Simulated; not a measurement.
**BGeH (singlet): from Hartree-Fock to the top rungs at distance B2–H3 = 0.957 Å, cc-pVTZ**

Aim: climb from Hartree-Fock through coupled cluster and multireference methods for BGeH (singlet) at one geometry and basis, and see what each rung misses.

Method: cc-pVTZ, core rule «outside noble gas», up to 15 orbitals frozen; program: unnamed code, Gaussian basis.

The runs, in order: UHF; CCSD(T) on RHF; CCSD(T) on UHF; BCCD(T) on RHF; CISD; CCSDT(Q) on RHF; CASSCF and NEVPT2, 8 electrons in 9 orbitals.

28 further runs of the same task are left out: 2 for a mislabelled method, 1 for a known fault of the program, 22 that didn't finish, 3 set aside as unsound or not needed.

## Step 1: The geometry

The geometry derives from a PBE0/def2-TZVP stationary point (not a proven minimum). One bond is set to the value named and the two fragments are kept rigid. No spin-orbit coupling is included. The filled d shell of Ge may be among the frozen orbitals whatever the setting's name suggests; the logs give the count.

3 atoms, charge 0, spin multiplicity 1.

Atoms are counted from 1 here; the program's logs count them from 0.

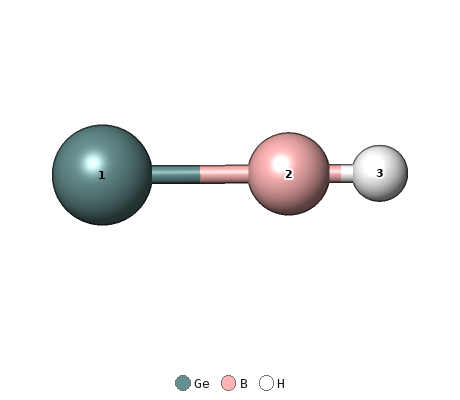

The geometry (germanium teal, boron pink, hydrogen white); atoms are numbered from 1 in the order of the file.

In the tables R marks a restricted determinant and U an unrestricted one; 'valence' is the active space of 8 electrons in 9 orbitals; energies count from the table's Hartree-Fock row.

## Step 2: UHF

File in.yaml:

```yaml
crystal:
  periodic: [false, false, false]
  atoms:
    - {symbol: Ge, position_ang: [0.000000, 0.000000, 1.627540]}
    - {symbol: B, position_ang: [0.000000, 0.000000, -0.335270]}
    - {symbol: H, position_ang: [0.000000, 0.000000, -1.292270]}
basis:
  gaussian: {orbitals: cc-pVTZ}
magnetization: {spin_polarized: true, initial_magnetization: 0}
hamiltonian: {xc: hf}
output: {orbitals: {seedname: orbitals}}
```

Started as:

```bash
dft run in.yaml --threads 1 --pin off --events-out ev --progress --plain --max-ram 2393MiB
```

The log of the run:

```text
Functional definition: HF
  name "HF"
  cite "Fock, Z. Phys. 61, 126 (1930) doi:10.1007/BF01340294"
  parent pbe
  exchange = exact_x
  correlation = 0
780 factors; their error is unknown
mean field evaluation 1: about -57156.3079 eV, gradient 8.6e0 eV
mean field evaluation 2: about -57156.9624 eV, gradient 3.2e0 eV
mean field evaluation 4: about -57157.0589 eV, gradient 2.5e-1 eV
mean field evaluation 8: about -57157.9047 eV, gradient 8.3e-2 eV
mean field evaluation 16: about -57158.0528 eV, gradient 9.8e-1 eV
mean field evaluation 32: about -57157.1525 eV, gradient 5.2e-1 eV
mean field evaluation 64: about -57157.9048 eV, gradient 1.0e-3 eV
mean field evaluation 96: about -57158.6740 eV, gradient 3.5e0 eV
mean field -57158.79711459 eV, -2100.5470503368 hartree, gradient 3.8e-6 eV, S^2 1.016055; 5 other end points of the search recorded, 0 dependent functions left out
reference -57158.79711459 eV, -2100.5470503368 hartree; 19, 19 occupied and 68, 68 virtual orbitals, 780 factors
Total energy: -57158.79711459 eV, -2100.5470503368 hartree
```

It took 6 s on 1 thread of Arm Neoverse V2, shared host.

From the report: ⟨S²⟩ of the determinant 1.016 (pure singlet: 0.00). The determinant is far from a pure spin state, so its energy mixes those of several spin states (harmless only where they are near-degenerate, as at dissociation).

The unrestricted solution breaks the spin symmetry, so the restricted determinant is unstable here.

## Step 3: CCSD(T) on RHF

Edit in.yaml of step 2 so:

```diff
@@ -8,4 +8,4 @@
   gaussian: {orbitals: cc-pVTZ}
-magnetization: {spin_polarized: true, initial_magnetization: 0}
-hamiltonian: {xc: hf}
-output: {orbitals: {seedname: orbitals}}
+magnetization: {spin_polarized: false}
+correlation: {method: ccsd_t, electrons: outside_noble_gas}
+output: {forces: true}
```

The command is unchanged.

The log of the run:

```text
Functional definition: HF
  name "HF"
  cite "Fock, Z. Phys. 61, 126 (1930) doi:10.1007/BF01340294"
  parent pbe
  exchange = exact_x
  correlation = 0
535 factors; integrals over basis functions are off by at most 1.6e-3 eV
mean field evaluation 1: about -57157.1013 eV, gradient 1.2e1 eV
mean field evaluation 2: about -57157.1587 eV, gradient 1.2e1 eV
mean field evaluation 4: about -57157.8910 eV, gradient 1.8e0 eV
mean field evaluation 8: about -57157.9053 eV, gradient 8.4e-2 eV
mean field evaluation 16: about -57157.7397 eV, gradient 4.4e0 eV
mean field evaluation 32: about -57157.9055 eV, gradient 6.9e-1 eV
mean field evaluation 64: about -57157.9054 eV, gradient 3.8e-3 eV
mean field -57157.90541731 eV, -2100.5142810662 hartree, gradient 2.8e-6 eV, S^2 0.000000; 3 other end points of the search recorded, 0 dependent functions left out; unrestricted orbitals would lower it
15 core orbitals not correlated: weight in the atoms' cores, before any rotation towards them, 1.000 or more for the frozen orbitals, at most 0.000 for the correlated occupied ones
reference -57157.90541731 eV, -2100.5142810662 hartree; 4, 4 occupied and 68, 68 virtual orbitals, 535 factors
second order -4.53820572 eV of doubles, -0.00000000 eV of singles
cycle   1  -5.08466191 eV  change   -5.5e-1 eV  update   7.9e-2
cycle   2  -5.34812379 eV  change   -2.6e-1 eV  update   3.5e-2
cycle   3  -5.39284360 eV  change   -4.5e-2 eV  update   1.6e-2
cycle   4  -5.39452413 eV  change   -1.7e-3 eV  update   7.9e-3
cycle   5  -5.39625993 eV  change   -1.7e-3 eV  update   4.9e-3
cycle   6  -5.39728645 eV  change   -1.0e-3 eV  update   3.2e-3
cycle   7  -5.39883120 eV  change   -1.5e-3 eV  update   1.6e-3
cycle   8  -5.39901978 eV  change   -1.9e-4 eV  update   6.4e-4
cycle   9  -5.39872524 eV  change    2.9e-4 eV  update   3.0e-4
cycle  10  -5.39878225 eV  change   -5.7e-5 eV  update   1.1e-4
cycle  11  -5.39881060 eV  change   -2.8e-5 eV  update   3.9e-5
cycle  12  -5.39880631 eV  change    4.3e-6 eV  update   1.1e-5
cycle  13  -5.39879709 eV  change    9.2e-6 eV  update   4.0e-6
cycle  14  -5.39879521 eV  change    1.9e-6 eV  update   1.6e-6
perturbative correction -0.26591091 eV, -0.0097720456 hartree
the calculation of the forces begins
Total energy: -57163.57012342 eV, -2100.7224551763 hartree
Atom 0 at     0.000000     0.000000     1.627540 Å, force     0.000000    -0.000000     0.335616 eV/Å
Atom 1 at     0.000000     0.000000    -0.335270 Å, force     0.000000     0.000000    10.162838 eV/Å
Atom 2 at     0.000000     0.000000    -1.292270 Å, force    -0.000000    -0.000000   -10.498454 eV/Å
Dipole moment:     0.000000    -0.000000    -0.151999 e Å
```

Wall time 6 s (1 thread of Arm Neoverse V2, shared host).

From the report: correlation -5.6647 eV; T1 0.019; largest double amplitude 0.15.

## Step 4: CCSD(T) on UHF

Edit in.yaml of step 3 so:

```diff
@@ -8,3 +8,3 @@
   gaussian: {orbitals: cc-pVTZ}
-magnetization: {spin_polarized: false}
+magnetization: {spin_polarized: true, initial_magnetization: 0}
 correlation: {method: ccsd_t, electrons: outside_noble_gas}
```

Same command.

The log of the run:

```text
Functional definition: HF
  name "HF"
  cite "Fock, Z. Phys. 61, 126 (1930) doi:10.1007/BF01340294"
  parent pbe
  exchange = exact_x
  correlation = 0
535 factors; integrals over basis functions are off by at most 1.6e-3 eV
mean field evaluation 1: about -57157.1584 eV, gradient 8.5e0 eV
mean field evaluation 2: about -57157.1588 eV, gradient 8.5e0 eV
mean field evaluation 4: about -57157.8912 eV, gradient 1.3e0 eV
mean field evaluation 8: about -57157.9054 eV, gradient 6.1e-4 eV
mean field evaluation 16: about -57157.9350 eV, gradient 3.4e-1 eV
mean field evaluation 32: about -57158.7970 eV, gradient 9.9e-2 eV
mean field evaluation 64: about -57157.9049 eV, gradient 2.5e-1 eV
mean field evaluation 96: about -57157.9054 eV, gradient 4.1e-4 eV
mean field evaluation 128: about -57158.0082 eV, gradient 3.1e-2 eV
mean field evaluation 160: about -57158.7973 eV, gradient 5.9e-2 eV
mean field evaluation 192: about -57158.7401 eV, gradient 1.8e0 eV
mean field evaluation 224: about -57157.9054 eV, gradient 2.1e-3 eV
mean field evaluation 256: about -57156.5408 eV, gradient 1.6e-3 eV
mean field evaluation 288: about -57156.5408 eV, gradient 7.7e-3 eV
mean field evaluation 320: about -57157.5270 eV, gradient 5.2e0 eV
mean field evaluation 352: about -57157.9054 eV, gradient 4.7e-4 eV
mean field evaluation 384: about -57156.5406 eV, gradient 3.4e-2 eV
mean field evaluation 416: about -57155.3144 eV, gradient 4.6e0 eV
mean field evaluation 448: about -57158.7978 eV, gradient 4.0e-4 eV
mean field evaluation 480: about -57156.5036 eV, gradient 1.8e0 eV
mean field evaluation 512: about -57154.9986 eV, gradient 4.3e-2 eV
mean field evaluation 544: about -57157.3701 eV, gradient 5.2e0 eV
mean field evaluation 576: about -57158.7973 eV, gradient 4.0e-2 eV
mean field evaluation 608: about -57156.7233 eV, gradient 9.5e-2 eV
mean field evaluation 640: about -57156.5408 eV, gradient 1.1e-3 eV
mean field evaluation 672: about -57155.0331 eV, gradient 3.7e0 eV
mean field evaluation 704: about -57157.9497 eV, gradient 1.3e0 eV
mean field evaluation 736: about -57156.7540 eV, gradient 4.4e-4 eV
mean field -57158.79775405 eV, -2100.5470738368 hartree, gradient 1.2e-6 eV, S^2 1.016055; 21 other end points of the search recorded, 0 dependent functions left out
determinant -57158.79775405 eV, -2100.5470738368 hartree, with singles and doubles -57163.82479849 eV, -2100.7318143125 hartree
determinant -57158.00861943 eV, -2100.5180736744 hartree, with singles and doubles -57163.35768095 eV, -2100.7146480594 hartree
determinant -57156.75395904 eV, -2100.4719657554 hartree, with singles and doubles -57161.84327049 eV, -2100.6589945017 hartree
determinant -57156.72418944 eV, -2100.4708717428 hartree, with singles and doubles -57161.86680381 eV, -2100.6598593350 hartree
determinant -57156.54078138 eV, -2100.4641316208 hartree, with singles and doubles -57161.92974188 eV, -2100.6621722664 hartree
determinant -57158.79775405 eV, -2100.5470738368 hartree, with singles and doubles -57163.73992877 eV, -2100.7286954078 hartree
determinant -57158.00861943 eV, -2100.5180736744 hartree, with singles and doubles -57163.27691459 eV, -2100.7116799503 hartree
determinant -57157.90541731 eV, -2100.5142810662 hartree, with singles and doubles -57163.41350492 eV, -2100.7166995526 hartree
15 core orbitals not correlated: weight in the atoms' cores, before any rotation towards them, 1.000 or more for the frozen orbitals, at most 0.000 for the correlated occupied ones
reference -57158.79775405 eV, -2100.5470738368 hartree; 4, 4 occupied and 68, 68 virtual orbitals, 535 factors
second order -4.14996006 eV of doubles, -0.00000000 eV of singles
cycle   1  -4.94217381 eV  change    9.1e-7 eV  update   2.4e-6
cycle   2  -4.94217409 eV  change   -2.8e-7 eV  update   1.6e-6
cycle   3  -4.94217411 eV  change   -1.8e-8 eV  update   7.4e-7
cycle   4  -4.94217422 eV  change   -1.2e-7 eV  update   3.6e-7
cycle   5  -4.94217417 eV  change    5.1e-8 eV  update   1.6e-7
perturbative correction -0.25103665 eV, -0.0092254267 hartree
WARN: the results are in doubt because among natural orbitals full CI differs from the method by +0.503 eV
the calculation of the forces begins
Total energy: -57163.99096487 eV, -2100.7379208144 hartree
Atom 0 at     0.000000     0.000000     1.627540 Å, force     0.000000    -0.000000    -0.031257 eV/Å
Atom 1 at     0.000000     0.000000    -0.335270 Å, force     0.000000     0.000000    10.549054 eV/Å
Atom 2 at     0.000000     0.000000    -1.292270 Å, force    -0.000000    -0.000000   -10.517797 eV/Å
Dipole moment:     0.000000     0.000000    -0.149892 e Å
In doubt: among natural orbitals full CI differs from the method by +0.503 eV
```

Run time: 42 s. Hardware: 1 thread of Arm Neoverse V2, shared host; peak memory 0.44 GiB.

From the report: ⟨S²⟩ of the determinant 1.016 (pure singlet: 0.00); correlation -5.1932 eV; T1 0.017; largest double amplitude 0.11. The determinant is far from a pure spin state, so its energy mixes those of several spin states (harmless only where they are near-degenerate, as at dissociation). The program marks this result as in doubt; its last lines say why.

[end of part 1 of 2]
